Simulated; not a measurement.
**Hf3OsN: from a guess to a relaxed structure**

Aim: relax a trial structure of Hf3OsN and see where it ends.

Computed with an electronic-structure code (DFT PBE, scalar-relativistic, plane waves, PAW, unless a step's input says otherwise).

### 1 Starting point

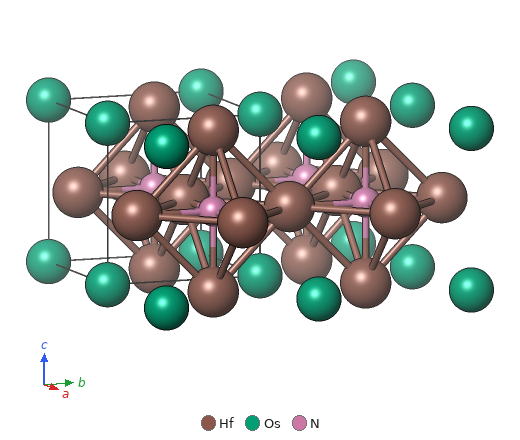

Start, viewed slightly off an axis; hafnium brown, osmium teal, nitrogen pink. 2×2×1 cells are drawn. Atoms on the faces are drawn again on the opposite ones.

As a file:

```cif
data_structure
_symmetry_space_group_name_H-M 'P 1'
_symmetry_Int_Tables_number 1
_cell_length_a 4.2938
_cell_length_b 4.2938
_cell_length_c 4.2938
_cell_angle_alpha 90.000
_cell_angle_beta 90.000
_cell_angle_gamma 90.000
_cell_volume 79.17
loop_
_atom_site_label
_atom_site_type_symbol
_atom_site_fract_x
_atom_site_fract_y
_atom_site_fract_z
_atom_site_occupancy
Hf1 Hf 0.50000 0.00000 0.50000 1
Hf2 Hf 0.00000 0.50000 0.50000 1
Hf3 Hf 0.50000 0.50000 0.00000 1
Os1 Os 0.00000 0.00000 0.00000 1
N1 N 0.50000 0.50000 0.50000 1
```

Recipe of the guess: species swapped into a database cell of Cr3PdN (Pm-3m, No. 221), with Hf on the Cr sites and Os on the Pd sites. Lengths come from tabulated atomic sizes and are only a guess.

### 2 A first look at the guess

File input.yaml:

```yaml
crystal:
  lattice:
    - [4.29383198, 0.0, 0.0]
    - [0.0, 4.29383198, 0.0]
    - [0.0, 0.0, 4.29383198]
  atoms:
    - { symbol: Hf, position: [0.5, 0.0, 0.5] }
    - { symbol: Hf, position: [0.0, 0.5, 0.5] }
    - { symbol: Hf, position: [0.5, 0.5, 0.0] }
    - { symbol: Os, position: [0.0, 0.0, 0.0], spin: 1.0 }
    - { symbol: "N", position: [0.5, 0.5, 0.5] }
basis:
  ecutwfc: 420
kpoints:
  mp_grid: { grid: [4, 4, 4] }
hamiltonian:
  xc: pbe
scf:
  occupations: { method: gaussian, width: 0.1 }
  lower_state_search: "off"
output:
  forces: true
  stress: true
  eigenvalues: true
  populations: true
magnetization:
  spin_polarized: true
```

Started as:

```console
dft run input.yaml --threads 1 --pin off --max-ram 2048MiB --backend cpu --events-out ev --progress --plain --runs-dir out
```

The log of the run, shortened:

```text
Warning: RAYON_NUM_THREADS=1 ignored (pool sized by the plan → 1); use --threads N
[...]
Pseudopotentials: kind: paw
Pseudopotential: Hf, paw, valence charge 26, recommended cutoff 420 eV (normal), Hf.paw
Pseudopotential: Os, paw, valence charge 16, recommended cutoff 420 eV (normal), Os.paw
Pseudopotential: N, paw, valence charge 5, recommended cutoff 420 eV (normal), N.paw
Functional definition: PBE
[...]
Crystal: 5 atoms, lattice volume = 79.165 Å³
Basis set: ecut = 420 eV, 1551 PW (Γ), exchange–correlation on 60×60×60 points (8 copies of the dense FFT grid, shifted against one another)
Bands: 60, of which v1, the nominal top of the filled ones, is band 50 counted from 1 (49 counted from 0)
Symmetry: 48 space group operations
Space group: Pm-3m (ITA 221), of the structure as read, at distance tolerance 4.3e-5 Å
[...]
WARN: the starting moments were not kept: the SCF closed with an absolute magnetisation of 8.4e-6 μB, where they sum to 1 μB in size (1 site). That is at most 0.1 of that sum. Measured as dr2_m measures the in/out step, that magnetisation stands 2.9e-12 eV from none, at or under the [...]
E sigma→0 (E₀):  -58936.242632 eV
Entropy (-TS):   -0.028654 eV (-5.731 meV/atom)
Fermi energy:    22.362772 eV
[...]
--- Forces (eV/Å), atoms counted from 1 ---
  atom   1  Hf     0.00000000    -0.00000000     0.00000000
  atom   2  Hf     0.00000000     0.00000000     0.00000000
  atom   3  Hf    -0.00000000    -0.00000000     0.00000000
  atom   4  Os    -0.00000000    -0.00000000    -0.00000000
  atom   5  N      0.00000000     0.00000000     0.00000000
[...]
--- Stress (GPa, compression-positive) ---
       11.800123      -0.000000       0.000000
       -0.000000      11.800123       0.000000
        0.000000      -0.000000      11.800123
  P = ⅓ Tr σ = 11.8001 GPa (118.001 kbar)
--- Band table (eV; the first three rows and the last of 20) ---
[...]
--- Löwdin populations: 5 sites ---
  site symbol       q [e]    m [muB]
     0     Hf     25.7298     0.0000
     1     Hf     25.7298     0.0000
     2     Hf     25.7298     0.0000
     3     Os     15.8130    -0.0000
     4      N      5.5807    -0.0000
  spilling = 0.004210 (of n_electrons = 99.000000)
```

Run time: 14 s. Hardware: 1 thread of Intel Xeon Platinum 8375C at 2.90GHz (Ice Lake), shared host; peak memory 0.44 GiB.

Per atom:

```
atom  Löwdin electrons
 Hf1             25.73
 Hf2             25.73
 Hf3             25.73
 Os4             15.81
  N5              5.58
```

The Löwdin counts miss 0.42 of the 99 electrons, which the atomic orbitals do not span, so they are no charges.

From the probe: pressure 11.8 GPa, largest force 0.00 eV/Å, gap on this mesh none (metal). A guess like this is first relaxed loosely on the coarse mesh.

### 3 A loose first relaxation

input.yaml, as its differences from that of step 2:

```diff
@@ -27 +27,6 @@
   spin_polarized: true
+relax:
+  adjacent_minimum: "off"
+  f_tol: 0.04
+  max_steps: 70
+  cell: { stress_tol: 0.4 }
```

Started as:

```console
dft run input.yaml --threads 1 --pin off --max-ram 2048MiB --backend cpu --events-out ev --progress --plain --runs-dir out
```

The log of the run:

```text
Warning: RAYON_NUM_THREADS=1 ignored (pool sized by the plan → 1); use --threads N
Engine: dft, x86_64-unknown-linux-gnu
[... 5 set-up lines as earlier in the session ...]
  parameter kappa = 0.804
  parameter beta = 0.06672455060314922
  exchange = pbe_x(kappa = kappa, mu = beta*pi^2/3)
  correlation = pbe_c(beta = beta)
Crystal: 5 atoms, lattice volume = 79.165 Å³
Basis set: ecut = 420 eV, 1551 PW (Γ), exchange–correlation on 60×60×60 points (8 copies of the dense FFT grid, shifted against one another)
Bands: 60, of which v1, the nominal top of the filled ones, is band 50 counted from 1 (49 counted from 0)
[... 2 set-up lines as earlier in the session ...]
Magnetic group: BNS 221.92 (UNI 1594), of the structure as read, at distance tolerance 4.3e-5 Å
k-points: 10 of 64
Non-local potential: Hf, projectors of the file, l = 0: 3, l = 1: 2, l = 2: 2, l = 3: 3
Non-local potential: Os, projectors of the file, l = 0: 3, l = 1: 2, l = 2: 2, l = 3: 1
Non-local potential: N, projectors of the file, l = 0: 2, l = 1: 2, l = 2: 1
PAW form: soft (Blöchl's): semilocal exchange-correlation on the pseudo side does not see the compensation charge
PAW one-centre angular grid: Hf, 590 points (default); XC on 64 Gauss nodes
PAW one-centre angular grid: Os, 590 points (default); XC on 64 Gauss nodes
PAW one-centre angular grid: N, 110 points (default); XC on 64 Gauss nodes
Initial density: superposition of atomic densities (chi_scale 0.1, normalization cell, long waves kept (reshape's long-wave potential 0.00 eV rms))
Starting moments: Σ|m| = 1 μB on 1 of 5 sites
Initial wavefunctions: pseudopotential atomic-orbital guess
Functional: x = pbe(κ = 0.804, μ = 0.2195149727645171), c = pbe(β = 0.06672455060314922)
SCF iter   1: F=—  HF=-58936.785681 eV  |F-HF|=—  |Δ(HF+E_count)|=         —  Δρ=4.52e-2 (↑4.52e-2 ↓2.22e-2)  dr2=3.10e0  dr2_m=2.51e-1  M=0.403 μB ∫|m|=0.441 μB  β_m=0.30  ethr=3.10e-3  ⟨swp⟩=4.5  Hψ=3449  notcnv=0  defer=4
preconditioner: auto → Kerker (q_TF=auto, 2.832 Å⁻¹)  [metal: Δε(μ)=0.042 eV  Ē_g=16.441 eV  σ=0.100 eV  W_gap=0.23  n_scr=26 (ndim 8)  ℏωp=38.5 eV  f_vac=0.000  D(μ)=4.52/eV (n_scr^D=32)]
spin=Collinear: Kerker preconditioning applied to the charge; magnetization (m = ρ↑ − ρ↓) channel mixes plain (no charge-response kernel on spin).
SCF iter   2: F=—  HF=-58936.412136 eV  |F-HF|=—  |Δ(HF+E_count)|=   3.74e-1  Δρ=2.84e-2 (↑2.84e-2 ↓1.76e-2)  dr2=8.92e-1  dr2_m=1.57e-1  M=0.280 μB ∫|m|=0.325 μB  β_m=0.30  ethr=3.10e-3  ⟨swp⟩=2.0  Hψ=1486  notcnv=0  defer=46
SCF iter   3: F=—  HF=-58936.301658 eV  |F-HF|=—  |Δ(HF+E_count)|=   1.10e-1  Δρ=1.56e-2 (↑1.56e-2 ↓1.49e-2)  dr2=4.32e-1  dr2_m=8.79e-2  M=0.263 μB ∫|m|=0.294 μB  β_m=0.30  ethr=9.01e-4  ⟨swp⟩=2.0  Hψ=1394  notcnv=0  defer=69
SCF iter   4: F=—  HF=-58936.234132 eV  |F-HF|=—  |Δ(HF+E_count)|=   6.75e-2  Δρ=8.88e-3 (↑8.19e-3 ↓8.88e-3)  dr2=1.75e-2  dr2_m=4.93e-2  M=0.241 μB ∫|m|=0.266 μB  β_m=0.30  ethr=4.36e-4  ⟨swp⟩=2.0  Hψ=2004  notcnv=0  defer=73
SCF iter   5: F=—  HF=-58936.241433 eV  |F-HF|=—  |Δ(HF+E_count)|=   7.30e-3  Δρ=6.73e-3 (↑6.73e-3 ↓6.49e-3)  dr2=6.02e-3  dr2_m=2.93e-2  M=0.212 μB ∫|m|=0.233 μB  β_m=0.30  ethr=1.77e-5  ⟨swp⟩=2.2  Hψ=1990  notcnv=0  defer=79
SCF iter   6: F=—  HF=-58936.248020 eV  |F-HF|=—  |Δ(HF+E_count)|=   6.59e-3  Δρ=5.02e-3 (↑4.90e-3 ↓5.02e-3)  dr2=7.30e-4  dr2_m=1.76e-2  M=0.190 μB ∫|m|=0.207 μB  β_m=0.30  ethr=6.08e-6  ⟨swp⟩=2.0  Hψ=2101  notcnv=0  defer=79
SCF iter   7: F=—  HF=-58936.250398 eV  |F-HF|=—  |Δ(HF+E_count)|=   2.38e-3  Δρ=3.89e-3 (↑3.89e-3 ↓3.89e-3)  dr2=2.25e-4  dr2_m=1.09e-2  M=0.166 μB ∫|m|=0.181 μB  β_m=0.30  ethr=7.38e-7  ⟨swp⟩=2.0  Hψ=1951  notcnv=0  defer=79
SCF iter   8: F=—  HF=-58936.252364 eV  |F-HF|=—  |Δ(HF+E_count)|=   1.97e-3  Δρ=3.11e-3 (↑3.05e-3 ↓3.11e-3)  dr2=7.39e-5  dr2_m=6.85e-3  M=0.146 μB ∫|m|=0.158 μB  β_m=0.30  ethr=2.28e-7  ⟨swp⟩=2.0  Hψ=2106  notcnv=0  defer=79
SCF iter   9: F=—  HF=-58936.253816 eV  |F-HF|=—  |Δ(HF+E_count)|=   1.45e-3  Δρ=2.47e-3 (↑2.47e-3 ↓2.46e-3)  dr2=2.43e-5  dr2_m=4.39e-3  M=0.128 μB ∫|m|=0.138 μB  β_m=0.30  ethr=7.46e-8  ⟨swp⟩=2.0  Hψ=2118  notcnv=0  defer=79
Mixer restart at iter 9: flushing history
spin-set hold released at iteration 9 (site moments contracting): the magnetisation degrees of freedom join the quasi-Newton model from the next iteration; the mixer history was flushed
SCF iter  10: F=—  HF=-58936.254713 eV  |F-HF|=—  |Δ(HF+E_count)|=   8.97e-4  Δρ=1.99e-3 (↑1.99e-3 ↓1.99e-3)  dr2=1.90e-5  dr2_m=2.86e-3  M=0.112 μB ∫|m|=0.121 μB  β_m=0.53  ethr=2.45e-8  ⟨swp⟩=2.0  Hψ=2117  notcnv=0  defer=79
SCF iter  11: F=—  HF=-58936.256620 eV  |F-HF|=—  |Δ(HF+E_count)|=   1.91e-3  Δρ=5.26e-4 (↑5.26e-4 ↓5.04e-4)  dr2=4.85e-6  dr2_m=1.92e-4  M=0.049 μB ∫|m|=0.052 μB  β_m=0.82  ethr=1.92e-8  ⟨swp⟩=3.0  Hψ=2315  notcnv=0  defer=79
SCF iter  12: F=—  HF=-58936.256864 eV  |F-HF|=—  |Δ(HF+E_count)|=   2.44e-4  Δρ=1.21e-4 (↑1.19e-4 ↓1.21e-4)  dr2=3.06e-6  dr2_m=9.42e-6  M=0.018 μB ∫|m|=0.019 μB  β_m=0.77  ethr=4.90e-9  ⟨swp⟩=3.0  Hψ=2658  notcnv=0  defer=79
SCF iter  13: F=—  HF=-58936.256952 eV  |F-HF|=—  |Δ(HF+E_count)|=   8.75e-5  Δρ=6.43e-5 (↑6.43e-5 ↓6.34e-5)  dr2=1.69e-6  dr2_m=2.69e-6  M=0.011 μB ∫|m|=0.012 μB  β_m=0.71  ethr=3.09e-9  ⟨swp⟩=3.0  Hψ=2495  notcnv=0  defer=79
SCF iter  14: F=—  HF=-58936.256956 eV  |F-HF|=—  |Δ(HF+E_count)|=   4.40e-6  Δρ=3.13e-5 (↑3.13e-5 ↓2.95e-5)  dr2=4.56e-7  dr2_m=6.16e-7  M=0.005 μB ∫|m|=0.006 μB  β_m=0.85  ethr=1.71e-9  ⟨swp⟩=2.0  Hψ=2116  notcnv=0  defer=79
SCF iter  15: F=—  HF=-58936.256958 eV  |F-HF|=—  |Δ(HF+E_count)|=   1.66e-6  Δρ=1.61e-5 (↑1.61e-5 ↓1.36e-5)  dr2=2.07e-7  dr2_m=1.39e-7  M=0.002 μB ∫|m|=0.002 μB  β_m=0.93  ethr=4.61e-10  ⟨swp⟩=2.0  Hψ=2051  notcnv=0  defer=79
iter 16 did not close the SCF: its close was put off for a magnetic moment that had not settled (scf_convergence_deferred on its scf_iter line)
SCF iter  16: F=-58936.256958 eV  HF=-58936.256958 eV  |F-HF|=1.45e-9  |Δ(HF+E_count)|=   4.84e-7  Δρ=4.40e-6 (↑4.40e-6 ↓3.05e-6)  dr2=7.92e-9  dr2_m=9.14e-9  M=0.001 μB ∫|m|=0.001 μB  β_m=0.96  ethr=1.01e-10  ⟨swp⟩=9.2  Hψ=4869  notcnv=0
iter 17 did not close the SCF: its close was put off for a magnetic moment that had not settled (scf_convergence_deferred on its scf_iter line)
SCF iter  17: F=-58936.256958 eV  HF=-58936.256958 eV  |F-HF|=2.42e-9  |Δ(HF+E_count)|=   2.74e-8  Δρ=1.42e-6 (↑1.03e-6 ↓1.42e-6)  dr2=3.46e-9  dr2_m=2.00e-10  M=0.000 μB ∫|m|=0.000 μB  β_m=0.83  ethr=8.00e-12  ⟨swp⟩=2.2  Hψ=3784  notcnv=0
SCF iter  18: F=-58936.256958 eV  HF=-58936.256958 eV  |F-HF|=3.64e-11  |Δ(HF+E_count)|=  5.09e-11  Δρ=1.76e-7 (↑1.64e-7 ↓1.76e-7)  dr2=4.18e-11  dr2_m=6.04e-12  M=0.000 μB ∫|m|=0.000 μB  ethr=3.50e-12  ⟨swp⟩=1.0  Hψ=3082  notcnv=0
WARN: the starting moments were not kept: the SCF closed with an absolute magnetisation of 8.4e-6 μB, where they sum to 1 μB in size (1 site). That is at most 0.1 of that sum. Measured as dr2_m measures the in/out step, that magnetisation stands 2.9e-12 eV from none, at or under the dr2_threshold of 1.0e-7 eV: it is no larger than a step whose dr2_m would equal this threshold. The system may hold no moment; this SCF shows only that its start led to no more than that. To try another start: raise the starting moments (crystal.atoms[].spin, magnetization.per_species, magnetization.initial_magnetization, or on a non-collinear deck that types none of these the spinor_matrix: blocks that start its atoms; where the total moment is fixed, keep their sum and leave initial_magnetization as it is; typed ones take the place of any that the run laid by itself, positive ones on a crystal's lanthanoids without a Hubbard term where scf.initial_density.shell_occupations: [] is typed) or, if the notice of its spin-set hold's release reads "site moments contracting" or "site moments show no strong build", lengthen the hold (scf.mixing.spin_hold: { on: { confirm: 4 } }). Each may lead to a state that holds a moment. A second SCF, from the converged charge density, with the starting moments and any scf.initial_density.shell_occupations laid on it anew, would have followed, and was not run: the deck does not ask for one (magnetization.retry_lost_moments is false, the default). To let it run, set magnetization.retry_lost_moments: true and run the deck again, where that key's refused combinations let it; where memory then withholds it, that run's warning says so.
SCF 1 converged in 18 iterations: F = -58936.256958 eV  dr2 = 4.18e-11
relax step   1: F+E_penalty+E_count = -58936.25695826 eV  Δ(F+E_penalty+E_count) = +0.000e0 eV  max|allowed force component| = 7.005e-29 eV/Å  Δτ_max = 0.0000 Å  P = +11.800 GPa  Ω = 79.165 Å³  (18 SCF iters, dr2 threshold 1.00e-7 eV, accepted)
[... 23 lines left out ...]
relax step   2: F+E_penalty+E_count = -58936.22490346 eV  Δ(F+E_penalty+E_count) = +3.205e-2 eV  max|allowed force component| = 2.743e-29 eV/Å  Δτ_max = 0.0000 Å  P = -10.399 GPa  Ω = 88.512 Å³  energy of the carried Pulay correction = -1.137e-2 eV  (11 SCF iters, dr2 threshold 5.00e-7 eV, rejected (line search))
[... 19 lines left out ...]
relax step   3: F+E_penalty+E_count = -58936.40216581 eV  Δ(F+E_penalty+E_count) = -1.452e-1 eV  max|allowed force component| = 1.054e-29 eV/Å  Δτ_max = 0.0000 Å  P = -0.625 GPa  Ω = 83.730 Å³  energy of the carried Pulay correction = -5.715e-3 eV  (11 SCF iters, accepted)
[... 17 lines left out ...]
relax step   4: F+E_penalty+E_count = -58936.40299055 eV  Δ(F+E_penalty+E_count) = -8.247e-4 eV  max|allowed force component| = 2.795e-29 eV/Å  Δτ_max = 0.0000 Å  P = -0.019 GPa  Ω = 83.475 Å³  energy of the carried Pulay correction = -5.404e-3 eV  (8 SCF iters, dr2 threshold 5.00e-7 eV, accepted)
[... 11 lines left out ...]
relax step   5: F+E_penalty+E_count = -58936.40945179 eV  Δ(F+E_penalty+E_count) = -6.461e-3 eV  max|allowed force component| = 1.136e-29 eV/Å  Δτ_max = 0.0000 Å  P = +0.059 GPa  Ω = 83.475 Å³  stress off target by 5.90e-2 GPa  SCF on the basis re-selected at this cell (its energy is not comparable with the rows above)  (6 SCF iters)
basis re-selected at this cell: Δ(F+E_penalty+E_count) = -6.461e-3 eV, ΔP = +0.078 GPa vs the last step (what re-selecting the basis moved, of the pressure what is left beyond the Pulay correction that the steps carried, after the strain that the cell walked since its last selection, with what the two solves' SCF thresholds leave and, on support functions, any second-order correction that the steps lacked; it is no measure of the basis error at this ecutwfc). This SCF's stress stands 5.90e-2 GPa from its target on what of the cell is left free (relax.cell.stress_tol is 4.00e-1 GPa) and its largest allowed force component is 1.14e-29 eV/Å (relax.f_tol is 4.00e-2 eV/Å): within both
SCF converged after 6 iterations
Magnetization: 0.0000 μB (49.5000 up, 49.5000 down)
Absolute magnetization: 0.0000 μB (∫|ρ↑−ρ↓|, with the PAW one-centre terms)
Spin contamination: 0.0000 ħ² per cell (⟨S²⟩ above its minimum at these occupations)
Per-site moments (μB) at R_I (Å): [(3.4513557193671596e-7, 0.9013900848691258), (3.4513557193107593e-7, 0.9013900848691258), (3.4513557200010303e-7, 0.9013900848691258), (2.856423732733001e-6, 1.2747580830105527), (-2.6236507073753774e-7, 0.9013900848691258)]
Free energy (F): -58936.409452 eV
Harris-Foulkes:  -58936.409452 eV  (|F-HF|=3.24e-9)
Internal energy: -58936.382351 eV  (E = F + TS)
E sigma→0 (E₀):  -58936.395901 eV
Entropy (-TS):   -0.027101 eV (-5.420 meV/atom)
Fermi energy:    21.085695 eV
--- Per-component energies (eV) ---
  E_band       = 119.895897
  E_kinetic    = 1963.642770
  E_local      = -16259.074497  (includes V_loc(G=0)·N_el)
  E_nonlocal   = -3688.753166
  E_hartree    = 7612.492839
  E_xc         = -1227.300615
  E_vxc        = -1159.520854  (∫ρ·V_xc dr)
  E_paw        = -29922.339807  (= ΣΔE_a)
  E_vpaw       = 4038.616325  (= ΣTr[D̂ρ^β])
  E_aug_tail   = 0.000031  (compensation charges beyond the density's cutoff)
  E_ewald      = -17415.049905
  E_smearing   = -0.027101  (= −TS)
  E_closure    = 0.000000  (closes the sum)
  Σ components = -58936.409452   (vs F -58936.409452, Δ=0.00e0)
--- Forces (eV/Å), atoms counted from 1 ---
  atom   1  Hf    -0.00000000     0.00000000     0.00000000
  atom   2  Hf    -0.00000000    -0.00000000     0.00000000
  atom   3  Hf    -0.00000000    -0.00000000     0.00000000
  atom   4  Os    -0.00000000     0.00000000    -0.00000000
  atom   5  N     -0.00000000     0.00000000     0.00000000
  max |Σ_I F_I| component: 3.47e-29 eV/Å
--- Stress (GPa, compression-positive) ---
        0.058987       0.000000       0.000000
        0.000000       0.058987      -0.000000
        0.000000      -0.000000       0.058987
  P = ⅓ Tr σ = 0.0590 GPa (0.590 kbar)
--- Band table (eV; the first three rows and the last of 20) ---
  k-point 0 ↑: bands = ["-64.3194", "-40.9527", "-40.8632", "-40.8632", "-23.7055", "-23.7055", "-23.7055", "-10.0595", "-10.0595", "-10.0595", "-9.4891", "-9.4891", "-9.4891", "-9.3236", "-9.3236", "-9.3236", "4.3069", "9.1084", "9.1084", "9.1084", "9.1329", "9.1378", "9.1378", "9.1378", "9.1571", "9.1571", "9.1571", "9.1795", "9.1795", "9.1795", "9.1843", "9.1843", "9.1843", "9.2066", "9.2066", "9.2118", "9.2118", "9.2118", "14.1818", "17.1302", "17.1302", "17.5483", "17.5483", "17.5483", "17.8425", "17.8425", "17.8425", "21.0127", "21.0127", "21.0127", "23.1994", "23.1994", "24.6863", "24.6863", "24.6863", "25.6678", "25.6678", "25.9825", "25.9825", "25.9825"]
[... 3 lines left out ...]
--- Relaxed structure (4 steps of the walk, 3 accepted, 1 SCFs on fresh bases) ---
  F+E_penalty+E_count = -58936.40945179 eV   max|allowed force component| = 1.136e-29 eV/Å   (the final SCF, on the basis selected at the relaxed cell)
  cell:  # Å, volume = 83.4750 Å³
    - [4.370376169062427, 1.0111132208032988e-33, 9.148167235839369e-34]
    - [1.1395085504291148e-33, 4.370376169062427, 0.0]
    - [-1.1234591342258874e-34, 0.0, 4.370376169062427]
  atoms:
    - { symbol: Hf, position: [0.5, -4.190895065424563e-48, 0.5] }
    - { symbol: Hf, position: [-1.3930449669000524e-47, 0.5, 0.5] }
    - { symbol: Hf, position: [0.5, 0.5, -8.488700719252813e-48] }
    - { symbol: Os, position: [9.858534592639598e-48, -4.164380991718451e-48, -1.699747343558552e-48] }
    - { symbol: N, position: [0.5, 0.5, 0.5] }
--- Löwdin populations: 5 sites ---
  site symbol       q [e]    m [muB]
     0     Hf     25.7039     0.0000
     1     Hf     25.7039     0.0000
     2     Hf     25.7039     0.0000
     3     Os     15.8313     0.0000
     4      N      5.6109    -0.0000
  spilling = 0.004504 (of n_electrons = 99.000000)
```

Wall time 42 s (1 thread of Intel Xeon Platinum 8375C at 2.90GHz (Ice Lake), shared host); peak memory 0.47 GiB.

The steps of the relaxation:

```
step  energy from step 1 (eV/cell)  largest force component (eV/Å)  pressure (GPa)  volume (Å³)
   1                        0.0000                          0.0000           11.80        79.17
   2                        0.0321                          0.0000          -10.40        88.51
   3                       -0.1452                          0.0000           -0.63        83.73
   4                       -0.1460                          0.0000           -0.02        83.47
   5                       -0.1525                          0.0000            0.06        83.47
```

Step 1 is the start. Step 5 repeats the geometry before it on a plane-wave basis chosen anew for that cell, so its energy need not be comparable with the rows above. Step 2 was tried and not accepted.

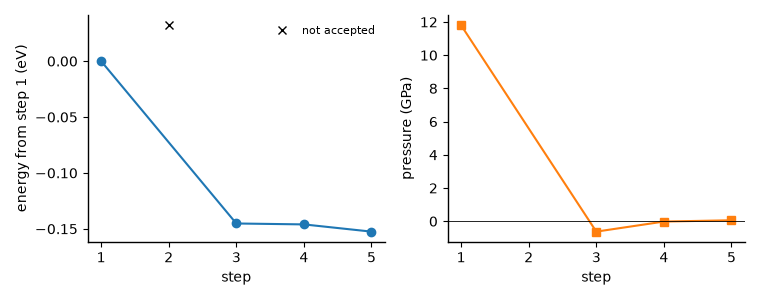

Energy and pressure along the relaxation.

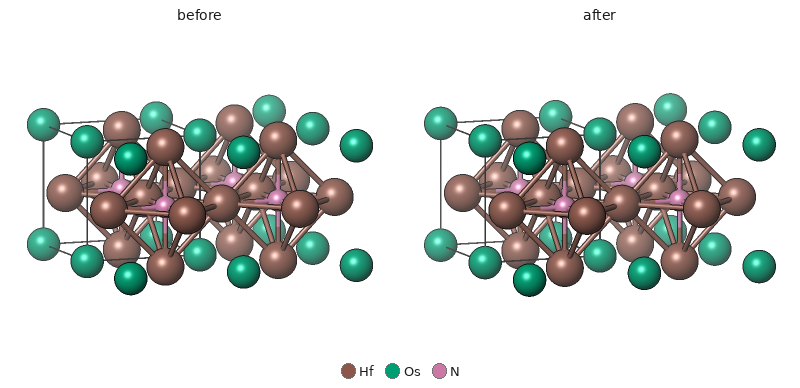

The structure before (left) and after (right) the relaxation, drawn at the same scale. The change is too small to see at this scale.

|  | before | after | change |
| --- | --- | --- | --- |
| a (Å) | 4.294 | 4.370 | +1.8 % |
| b (Å) | 4.294 | 4.370 | +1.8 % |
| c (Å) | 4.294 | 4.370 | +1.8 % |
| volume (Å³/atom) | 15.83 | 16.70 | +5.4 % |
| shortest distance (Å) | 2.147 | 2.185 | +1.8 % |
| space group (0.01 Å) | Pm-3m | Pm-3m | same |

The run keeps the 48 symmetry operations of the start, so it could not have lowered the symmetry.

Site by site:

```
atom  Löwdin electrons
 Hf1             25.70
 Hf2             25.70
 Hf3             25.70
 Os4             15.83
  N5              5.61
```

The Löwdin counts miss 0.45 of the 99 electrons, which the atomic orbitals do not span, so they are no charges.

(Continued in part 2 of 2.)
